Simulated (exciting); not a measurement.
**O K-edge absorption of LiLuO2, all-electron BSE**

Aim: the O K absorption edge of LiLuO2 with the electron–hole interaction treated explicitly, and what each term of the kernel does.

Main program and level: exciting sodium; X-ray absorption, core-level Bethe-Salpeter equation, exchange and statically screened direct term, Tamm-Dancoff, all-electron LAPW+lo LDA.

**1. The structure**

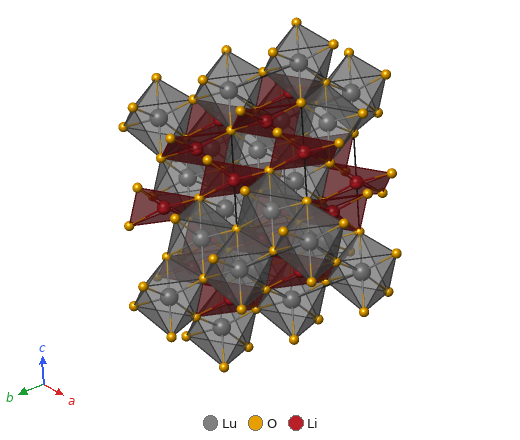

The cell as given, from a free direction (lutetium grey, oxygen orange, lithium red). 1×2×1 cells are drawn. This picture shows the conventional cell, with its axes. Some periodic images of atoms are drawn too.

Coordinates:

```cif
data_structure
_symmetry_space_group_name_H-M 'I4_1/amd:1'
_symmetry_Int_Tables_number 141
_cell_length_a 4.3096
_cell_length_b 4.3096
_cell_length_c 9.9560
_cell_angle_alpha 90.000
_cell_angle_beta 90.000
_cell_angle_gamma 90.000
_cell_volume 184.91
loop_
_atom_site_label
_atom_site_type_symbol
_atom_site_symmetry_multiplicity
_atom_site_Wyckoff_symbol
_atom_site_fract_x
_atom_site_fract_y
_atom_site_fract_z
_atom_site_occupancy
Lu1 Lu 4 a 0.00000 0.50000 0.25000 1
O1 O 8 e 0.00000 0.50000 0.47388 1
Li1 Li 4 b 0.50000 0.50000 0.00000 1
```

Differences between curves are given as r.m.s. difference over r.m.s. height.

**2. Ground state**

The species files are the program's own, with muffin-tin radii set in the input.

input.xml

```
<input>
  <title>LiLuO2</title>
  <structure speciespath="." autormt="false" epslat="1.0e-5">
    <crystal>
      <basevect>-4.0719960822 4.0719960822 9.4070864287</basevect>
      <basevect>4.0719960822 -4.0719960822 9.4070864287</basevect>
      <basevect>4.0719960822 4.0719960822 -9.4070864287</basevect>
    </crystal>
    <species speciesfile="Lu.xml" rmt="2.240">
      <atom coord="0.7500000000 0.2500000000 0.5000000000"/>
      <atom coord="0.0000000000 0.0000000000 0.0000000000"/>
    </species>
    <species speciesfile="O.xml" rmt="1.738">
      <atom coord="0.9738813000 0.4738813000 0.5000000000"/>
      <atom coord="0.5261187000 0.0261187000 0.5000000000"/>
      <atom coord="0.2238813000 0.2238813000 0.0000000000"/>
      <atom coord="0.7761187000 0.7761187000 0.0000000000"/>
    </species>
    <species speciesfile="Li.xml" rmt="2.240">
      <atom coord="0.5000000000 0.5000000000 0.0000000000"/>
      <atom coord="0.2500000000 0.7500000000 0.5000000000"/>
    </species>
  </structure>
  <groundstate do="fromscratch" xctype="LDA_PW" ngridk="3 3 5" rgkmax="6.5" gmaxvr="14" nempty="8" swidth="0.001" maxscl="100" epsengy="1e-5"/>
</input>
```

Started as:

```
$ OMP_NUM_THREADS=1 mpirun -n 4 exciting
```

Log:

```text
EXCITING SODIUM started
********************************************************************************
* Ground-state run starting from atomic densities                              *
********************************************************************************
+ Starting initialization                                                      +
 Lattice vectors (cartesian) :
     -4.0719960822      4.0719960822      9.4070864287
      4.0719960822     -4.0719960822      9.4070864287
      4.0719960822      4.0719960822     -9.4070864287
 Reciprocal lattice vectors (cartesian) :
     -0.0000000000      0.7715117083      0.3339602200
      0.7715117083     -0.0000000000      0.3339602200
      0.7715117083      0.7715117083     -0.0000000000
 Unit cell volume                           :     623.9213233221
 Brillouin zone volume                      :       0.3975664946
 Species :    1 (Lu)
     parameters loaded from                 :    Lu.xml
     name                                   :    lutetium
     nuclear charge                         :     -71.00000000
     electronic charge                      :      71.00000000
     atomic mass                            :  318945.32950000
     muffin-tin radius                      :       2.24000000
     # of radial points in muffin-tin       :     600
     atomic positions (lattice) :
       1 :   0.00000000  0.00000000  0.00000000
       2 :   0.25000000  0.75000000  0.50000000
 Species :    2 (O)
     parameters loaded from                 :    O.xml
     name                                   :    oxygen
     nuclear charge                         :      -8.00000000
     electronic charge                      :       8.00000000
     atomic mass                            :   29165.12203000
     muffin-tin radius                      :       1.73800000
     # of radial points in muffin-tin       :     250
     atomic positions (lattice) :
       1 :   0.22388130  0.22388130  0.00000000
       2 :   0.77611870  0.77611870  0.00000000
       3 :   0.47388130  0.97388130  0.50000000
       4 :   0.02611870  0.52611870  0.50000000
 Species :    3 (Li)
     parameters loaded from                 :    Li.xml
     name                                   :    lithium
     nuclear charge                         :      -3.00000000
     electronic charge                      :       3.00000000
     atomic mass                            :   12652.66897000
     muffin-tin radius                      :       2.24000000
     # of radial points in muffin-tin       :     250
     atomic positions (lattice) :
       1 :   0.75000000  0.25000000  0.50000000
       2 :   0.50000000  0.50000000  0.00000000
 Total number of atoms per unit cell        :       8
 Spin treatment                             :    spin-unpolarised
 Number of Bravais lattice symmetries       :      16
 Number of crystal symmetries               :      16
 k-point grid                               :       3    3    5
 Total number of k-points                   :      16
 k-point set is reduced with crystal symmetries
 R^MT_min * |G+k|_max (rgkmax)              :       6.50000000
 Species with R^MT_min                      :       2 (O)
 Maximum |G+k| for APW functions            :       3.73993096
 Maximum |G| for potential and density      :      14.00000000
 G-vector grid sizes                        :      50    50    50
 Total number of G-vectors                  :   28989
 Maximum angular momentum used for
     APW functions                          :       8
     computing H and O matrix elements      :       8
     potential and density                  :       8
     inner part of muffin-tin               :       2
 Total nuclear charge                       :    -180.00000000
 Total electronic charge                    :     180.00000000
 Total core charge                          :     100.00000000
 Total valence charge                       :      80.00000000
 Number of empty states                     :       8
 Total number of valence states             :      49
 Maximum Hamiltonian size                   :     619
 Maximum number of plane-waves              :     559
 Total number of local-orbitals             :      60
 Exchange-correlation type                  :       3
     Perdew-Wang, Phys. Rev. B 45, 13244 (1992)
 Smearing scheme                            :    Gaussian
 Smearing width                             :       0.00100000
 Using multisecant Broyden potential mixing
+ Ending initialization                                                        +
********************************************************************************
* Groundstate module started                                                   *
********************************************************************************
 Output level for this task is set to normal
+ Self-consistent loop started                                                 +
 Density and potential initialised from atomic data
+ SCF iteration number :    1                                                  +
 Total energy                               :    -29432.84571196
 _______________________________________________________________
 Fermi energy                               :         0.23517563
 Kinetic energy                             :     32815.40629682
 Coulomb energy                             :    -61624.64461823
 Exchange energy                            :      -606.34276820
 Correlation energy                         :       -17.26462235
 DOS at Fermi energy (states/Ha/cell)       :         0.00000000
 Electron charges :
     core                                   :       100.00000000
     core leakage                           :         0.00008699
     valence                                :        80.00000000
     interstitial                           :         7.00177961
     charge in muffin-tin spheres :
                  atom     1    Lu          :        67.96102705
                  atom     2    Lu          :        67.96102705
                  atom     3     O          :         8.11432665
                  atom     4     O          :         8.11432665
                  atom     5     O          :         8.11432665
                  atom     6     O          :         8.11432665
                  atom     7    Li          :         2.30942985
                  atom     8    Li          :         2.30942985
     total charge in muffin-tins            :       172.99822039
     total charge                           :       180.00000000
 Estimated fundamental gap                  :         0.12747162
        valence-band maximum at    1      0.0000  0.0000  0.0000
     conduction-band minimum at    1      0.0000  0.0000  0.0000
[... further iterations ...]
| Convergence targets achieved. Performing final SCF iteration                 +
 Total energy                               :    -29459.29414542
 _______________________________________________________________
 Fermi energy                               :         0.24030144
 Kinetic energy                             :     32793.91074228
 Coulomb energy                             :    -61630.25501720
 Exchange energy                            :      -605.72532229
 Correlation energy                         :       -17.22454821
 DOS at Fermi energy (states/Ha/cell)       :         0.00000000
 Electron charges :
     core                                   :       100.00000000
     core leakage                           :         0.00008413
     valence                                :        80.00000000
     interstitial                           :         8.28812890
     charge in muffin-tin spheres :
                  atom     1    Lu          :        68.27341617
                  atom     2    Lu          :        68.27341617
                  atom     3     O          :         7.57300200
                  atom     4     O          :         7.57300200
                  atom     5     O          :         7.57300200
                  atom     6     O          :         7.57300200
                  atom     7    Li          :         2.43651539
                  atom     8    Li          :         2.43651539
     total charge in muffin-tins            :       171.71187110
     total charge                           :       180.00000000
 Estimated fundamental gap                  :         0.14621307
        valence-band maximum at    1      0.0000  0.0000  0.0000
     conduction-band minimum at    1      0.0000  0.0000  0.0000
+ Self-consistent loop stopped                                                 +
 STATE.OUT is written
********************************************************************************
* Groundstate module stopped                                                   *
********************************************************************************
 Total time spent (seconds)                 :        79.27
| EXCITING SODIUM stopped                                                      =
```

Wall time 81 s (4 MPI ranks of Arm Neoverse V1, shared host).

The mesh shows a gap of 3.98 eV. Core levels (Dirac, from the valence top):

| atom | level | energy (eV) |
| --- | --- | --- |
| Lu | 3s1/2 | -2424.8 |
| Lu | 3p1/2 | -2209.4 |
| Lu | 3p3/2 | -1971.4 |
| Lu | 3d3/2 | -1604.8 |
| Lu | 3d5/2 | -1552.8 |
| Lu | 4s1/2 | -475.6 |
| Lu | 4p1/2 | -388.0 |
| Lu | 4p3/2 | -333.6 |
| Lu | 4d3/2 | -189.2 |
| Lu | 4d5/2 | -179.3 |
| O | 1s1/2 | -500.1 |

**3. A richer basis for the empty states**

Each species file gets more local orbitals, built from u and its energy derivative at 0.15 Ha and u at 0.9 Ha.

input.xml is that of step 2.

SPECIES.xml, added lines

```
<lo l="L">  <!-- L = 0, 1, 2, and 3 from Cs on -->
  <wf matchingOrder="0" trialEnergy="0.1500" searchE="false"/>
  <wf matchingOrder="1" trialEnergy="0.1500" searchE="false"/>
  <wf matchingOrder="0" trialEnergy="0.9000" searchE="false"/>
</lo>
```

Started as:

```
$ OMP_NUM_THREADS=1 mpirun -n 4 exciting
```

Log:

```text
EXCITING SODIUM started
********************************************************************************
* Ground-state run starting from atomic densities                              *
********************************************************************************
+ Starting initialization                                                      +
[... lattice and species ...]
 Spin treatment                             :    spin-unpolarised
 Number of Bravais lattice symmetries       :      16
[...]
valence-band maximum at    1      0.0000  0.0000  0.0000
     conduction-band minimum at    1      0.0000  0.0000  0.0000
+ Self-consistent loop stopped                                                 +
 STATE.OUT is written
********************************************************************************
* Groundstate module stopped                                                   *
********************************************************************************
 Total time spent (seconds)                 :        91.37
| EXCITING SODIUM stopped                                                      =
[key lines of the parts left out:]
Total energy                               :    -29459.29722318
Fermi energy                               :         0.24045100
```

Wall time 93 s (4 MPI ranks).

Against the first ground state the total energy moves by -10 meV an atom and the gap by -0.02 eV.

[end of part 1 of 3]

[Banner, clock and machine lines of the logs are left out without a mark of their own.]

[Logs are printed without paths, hosts, clocks, repeated set-up lines and the standing remarks that a program may print on its own settings, such as how far it seeks lower states.]

[Hosts, paths, dates, database ids (printed as entryN), source tags and the programs' standing remarks are cut or masked in the printed files.]
